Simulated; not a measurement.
# From HSE06 to G0W0: SnS (Pnma)

How far does one-shot GW move the HSE06 gap of SnS (Pnma)?

Main program and level: unnamed code; HSE06, then G0W0 on it, plane waves, PAW.

**The experiments to reproduce.**

- Gap 1.16 eV: fundamental indirect gap E0 (VBM on Gamma-X to CBM on Gamma-Y); x-polarised optical absorption, Tauc plot; 20 K; bulk crystal (exfoliated Bridgman single crystal, intrinsic p-type) (“Linear dichroism of the optical properties of SnS and SnSe van der Waals crystals”, 2024, arxiv:2409.17412).

- Gap 1.3 eV: optical gap for polarisation along zigzag (a) direction, approximate; spectroscopic ellipsometry; 300 K; bulk crystal (single crystal, temperature-gradient growth) (“Anisotropic Behavior of Excitons in Single Crystal alpha-SnS”, 2020, arxiv:2007.03449).

- Gap 1.07 eV: experimental band gap of bulk SnS, quoted; ceramic (bulk SnS from earlier work) (quoted in “Enhanced Thermoelectric Performance of Tin(II) Sulfide Thin Films Prepared by Aerosol Assisted Chemical Vapor Deposition”, 2023, pmc:10131136).

- Gap 1.29 eV: direct gap from Tauc plot, p-type film, Tsub 333 C; UV-Vis-IR transmittance, Tauc plot; film (RF-sputtered Cl-containing p-type film without S plasma, 190 nm) on SiO2 glass (“n-type electrical conduction in SnS thin films”, 2021, arxiv:2107.05280).

- Gap 1.05 eV: indirect optical gap; diffuse reflectance UV-Vis spectroscopy; ceramic (sintered textured pellet) (“Topotactic anion-exchange in thermoelectric nanostructured layered tin chalcogenides with reduced selenium content”, 2018, pmc:5939836).

This is a selection; 5 further reports are not listed.

This is a report of a sequence of runs, with most program output left out.

In doubt: masses and optical values from hybrid runs of this build are listed as unsure (step 3), which bears on the screening that GW takes from such a start.

### Step 1. The structure

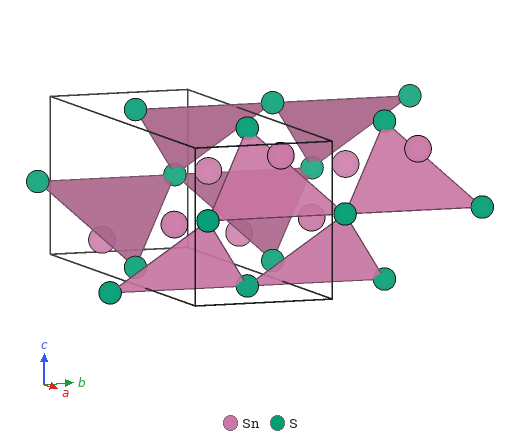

The starting structure, seen slightly off an axis (tin pink, sulfur teal). 1×2×1 cells are drawn. Some periodic images of atoms are drawn too.

The cell and positions come from the Crystallography Open Database and are kept as given unless a step says otherwise. The default PAW set here is soft_2. Its files were made with PBE.

### Step 2. The starting point: HSE06

The screened hybrid is the usual rung above semilocal functionals: a quarter of exact exchange, cut off beyond a few ångström.

This step: DFT, HSE06, plane waves, PAW.

The input, input.yaml:

```yaml
crystal:
  lattice:
    - [11.2, 0.0, 0.0]
    - [0.0, 3.987, 0.0]
    - [0.0, 0.0, 4.334]
  atoms:
    - { symbol: Sn, position: [0.1194, 0.25, 0.1198] }
    - { symbol: Sn, position: [0.3806, 0.75, 0.6198] }
    - { symbol: Sn, position: [0.6194, 0.25, 0.3802] }
    - { symbol: Sn, position: [0.8806, 0.75, 0.8802] }
    - { symbol: S, position: [0.8508, 0.25, 0.4793] }
    - { symbol: S, position: [0.6492, 0.75, 0.9793] }
    - { symbol: S, position: [0.3508, 0.25, 0.0207] }
    - { symbol: S, position: [0.1492, 0.75, 0.5207] }
kpoints:
  mp_grid: { grid: [2, 4, 4] }
  band_path:
    path:
      - [0.0, 0.0, 0.0]
      - [0.5, 0.0, 0.0]
      - [0.5, 0.5, 0.0]
      - [0.0, 0.5, 0.0]
      - [0.0, 0.0, 0.5]
      - [0.5, 0.0, 0.5]
      - [0.5, 0.5, 0.5]
      - [0.0, 0.5, 0.5]
      - [0.0, 0.0, 0.45]
      - [0.0, 0.3333333333, 0.0]
      - [0.0, 0.3, 0.0]
    npoints: 1
hamiltonian:
  xc: hse06
scf:
  occupations: { method: fixed }
  n_extra_bands: 6
output:
  eigenvalues: true
```

Run with:

```bash
> dft run input.yaml --threads 2 --pin off --max-ram 92160MiB --backend cuda --events-out ev --progress --plain --runs-dir out --devices 1 --max-vram 13GiB  # rebuilt from the run's record
```

Run time: 45 s. Hardware: 1 × NVIDIA H100 80GB HBM3 (shared by 6 runs) with 2 threads of AMD EPYC 7R13 (Zen 3), shared host; peak memory 1.5 GiB; 47 s of CPU time.

This step gave:

```
gap                     : 1.125 eV
valence top at          : k = (0.000, 0.000, 0.450)
conduction bottom at    : k = (0.000, 0.333, 0.000)
least direct gap        : 1.388 eV
exact-exchange fraction : 0.25
```

The gap is indirect, with the least direct gap 0.26 eV higher.

### Step 3. One-shot GW

Now the one-shot GW correction: screening in the RPA, then the self-energy of the levels asked for.

This step: G0W0 on HSE06, plane waves, PAW.

input.yaml, the sections that differ from step 2:

```yaml
kpoints:
  mp_grid: { grid: [2, 4, 4] }
scf:
  occupations: { method: fixed }
gw:
  n_empty_bands: 1061
  ecut_chi: 180.0
  qp_bands: [v2, c2]
  qp_kpoints: band_edges
  screening: { model: contour_deformation }
# crystal, hamiltonian: as in step 2
# output: removed
```

Elapsed: 6.7 min, on 1 × NVIDIA H100 80GB HBM3 (shared by 6 runs) with 2 threads; peak memory 5.7 GiB; 8.8 min of CPU time.

This step gave:

| Quantity | Value |
| --- | --- |
| bands summed | 1101 |
| RPA ε∞ on this mesh (eigenvalues) | 9.791, 10.47, 12.24 |
| plane waves in the screening matrix | 1065 |
| q-points in the mesh | 32 |
| G0W0 gap on the mesh | 1.574 eV |
| k of the valence top | -0.5, 0, -0.5 |
| k of the conduction bottom | 0, 0, 0 |
| starting gap on the mesh | 1.381 eV |
| Z at the valence top | 0.7817 |
| Z at the conduction bottom | 0.7989 |
| least direct G0W0 gap on the computed points | 2.046 eV |

The gap on the mesh goes from 1.38 eV to 1.57 eV, a correction of +0.19 eV. Between the two edge states, bare exchange in place of the xc potential would open the gap by 3.93 eV, and correlation takes back 3.74 eV. The start differs from the 1.12 eV found before because this mesh misses an edge.

Limits: finite bands, cutoff and mesh; no spin-orbit coupling; coarse k mesh. v1 is the top filled band, c1 the lowest empty one. The levels before and after the correction (eV, zero at the valence-band top of each column):

```csv
,conduction bottom,valence top
HSE06,1.38,0.00
G0W0,1.57,0.00
```

```csv
,level,occupation,energy (eV)
HSE06,Γ v2,2,-1.035
HSE06,Γ v1,2,-0.678
HSE06,Γ c1,0,1.381
HSE06,Γ c2,0,3.458
HSE06,(-0.5 0 -0.5) v2-v1,2,0.000
HSE06,(-0.5 0 -0.5) c1-c2,0,1.928
G0W0,Γ v2,2,-0.909
G0W0,Γ v1,2,-0.584
G0W0,Γ c1,0,1.574
G0W0,Γ c2,0,3.599
G0W0,(-0.5 0 -0.5) v2-v1,2,0.000
G0W0,(-0.5 0 -0.5) c1-c2,0,2.118
```

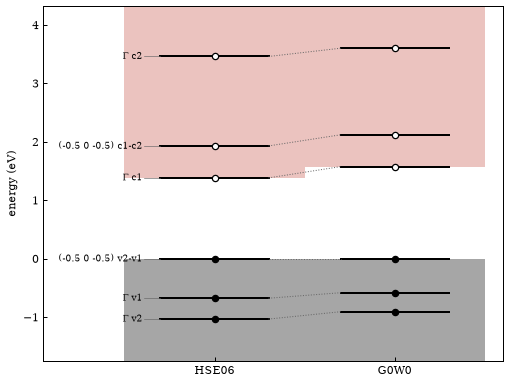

Levels before and after the correction. Shaded: valence and conduction bands. Filled marks are occupied levels, open marks empty ones.

Mean over the mesh in bins of 0.25 1/Å. Static inverse dielectric function, diagonal against length of q+G:

```csv
length of q+G (Å⁻¹),"static inverse dielectric function, diagonal"
0.32,0.134
0.79,0.264
1.01,0.335
1.51,0.486
1.75,0.552
2.25,0.670
2.50,0.724
3.00,0.802
3.25,0.834
3.75,0.885
4.01,0.905
4.50,0.935
4.75,0.946
5.25,0.962
5.50,0.969
6.00,0.979
6.25,0.983
6.75,0.989
```

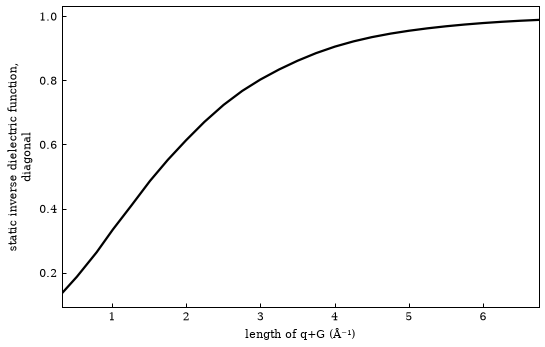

Static inverse dielectric function, diagonal, plotted against length of q+G.

How the two edges are built up, in eV (the quasiparticle level is the starting level plus Σx plus Σc less Vxc):

```csv
run,edge,start,Σx,Σc,Vxc,Z,QP
G0W0,valence top,8.03,-16.08,0.18,-15.54,0.78,7.67
G0W0,conduction bottom,9.41,-7.97,-3.56,-11.36,0.80,9.24
```

For a hybrid start, Vxc holds its share of exact exchange.

### Step 4. Outcome

```
HSE06 gap            : 1.12 eV, indirect
G0W0 gap on the mesh : 1.57 eV, from k = (-0.500, 0.000, -0.500) to k = Γ
GW settings          : 2×4×4 mesh, 1061 empty bands, screening to 180 eV
known limits         : not at the basis limit; no spin-orbit coupling; coarse k mesh
```

**Reading.** The starting gap on the GW mesh lies 0.26 eV above that of the first step, which used other files or more points, so the gap over the zone is lower by roughly that much. The correction moves the gap on the mesh from 1.38 eV to 1.57 eV (+0.19 eV): the valence edge shifts by −0.36 eV and the conduction edge by −0.17 eV on the run's own scale. Z is 0.78 and 0.80 at the edges, as usual for well-defined quasiparticles. The GW step took 6.7 min, about 9.0 times the 45 s of the HSE06 step. Bands and cutoff are finite, so the gap is not at the basis limit. The miss can reach some tenths of an eV and take either sign; the mesh is an error of its own. Against experiment, by G0W0@HSE06: the gap of 1.57 eV lies +0.41 eV from the measured 1.16 eV (indirect, 20 K, 2024); the gap of 1.57 eV lies +0.50 eV from the measured 1.07 eV (kind not stated, quoted 2023); the gap of 1.57 eV lies +0.52 eV from the measured 1.05 eV (indirect, 2018). The calculation has static nuclei and no excitons; a measured gap holds zero-point and thermal motion, which mostly lowers it. The 2×4×4 mesh is coarse for this cell (its supercell is 16 Å along the shortest edge). The RPA ε∞ on it, from the HSE06 start, is 9.79, 10.47 and 12.24; such meshes misread the long-range screening, most where the gap is narrow. The many-body steps are scalar-relativistic: spin-orbit coupling is not in them.

[Paths, hosts, dates, memory and timing lines, banners, echoed tables and standing remarks are left out of the program output.]

[Logs are printed without paths, hosts, clocks, repeated set-up lines and the standing remarks that a program may print on its own settings, such as how far it seeks lower states.]

[Runs of the session that timed out or met a known fault of the program may be left out.]

[Cells called generated may have been cut or substituted from an entry of the Crystallography Open Database or the Materials Project.]

[Hosts, paths, dates, database ids (printed as entryN), source tags and the programs' standing remarks are cut or masked in the printed files.]
